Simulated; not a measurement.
# V_O in Al₂O₃: formation energy and charge states

An O vacancy (V_O) in Al₂O₃ (R3̄c), in a supercell of 80 atoms, by r²SCAN, at geometries from PBEsol. Formation energies are given under Al-rich conditions. Each straight piece belongs to one charge state, whose charge is the slope; dots mark the transition levels.

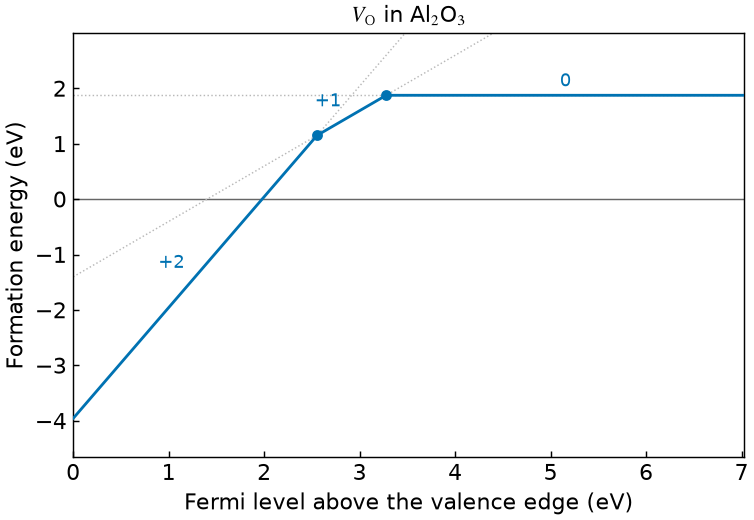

As the Fermi level rises through the gap, the lowest state goes +2 → +1 → 0. The transition levels are ε(+2/+1) = 2.55 eV and ε(+1/0) = 3.28 eV, counted from the valence edge. The formation energy is negative below about 2.0 eV; the crystal would take up the defect until the Fermi level leaves that range.

Charge states from +2 to −1 were run. In charge state −1 carriers would sit in a band of the host, so it is left out. The corrections for finite cell size reach 0.63 eV. The gap is 7.03 eV in r²SCAN, as a rule still less than the measured one. Each limit is set by that element alone; where another compound of these elements is stable, the true range is narrower.

Unless a measurement is named, the values are calculated.

Measured cost of this study's runs, whether or not they are used above, all on 4 threads of Arm Neoverse V1, shared host:

| run | level | formula | atoms | charge | k-mesh | cutoff | wall time |
| --- | --- | --- | --- | --- | --- | --- | --- |
| SCF | r2SCAN, spin-polarised | Al32O47 | 79 | -1 | 1×1×1 | 500 eV | 74 s |
| SCF | r2SCAN | Al32O47 | 79 | 0 | 1×1×1 | 500 eV | 23 s |
| SCF | r2SCAN, spin-polarised | Al32O47 | 79 | +1 | 1×1×1 | 500 eV | 64 s |
| SCF | r2SCAN | Al32O47 | 79 | +2 | 1×1×1 | 500 eV | 23 s |
| SCF | r2SCAN | Al2O3 | 80 | 0 | 1×1×1 | 500 eV | 21 s |
| SCF and bands | r2SCAN | Al2O3 | 10 | 0 | 7×7×7 | 500 eV | 7.8 s |
| place-levels (post-processing) | r2SCAN | Al32O47 | 79 | 0 | – | – | 0.28 s |

Each time is that of one step. Some steps read the files of earlier runs, which need not all be listed here.
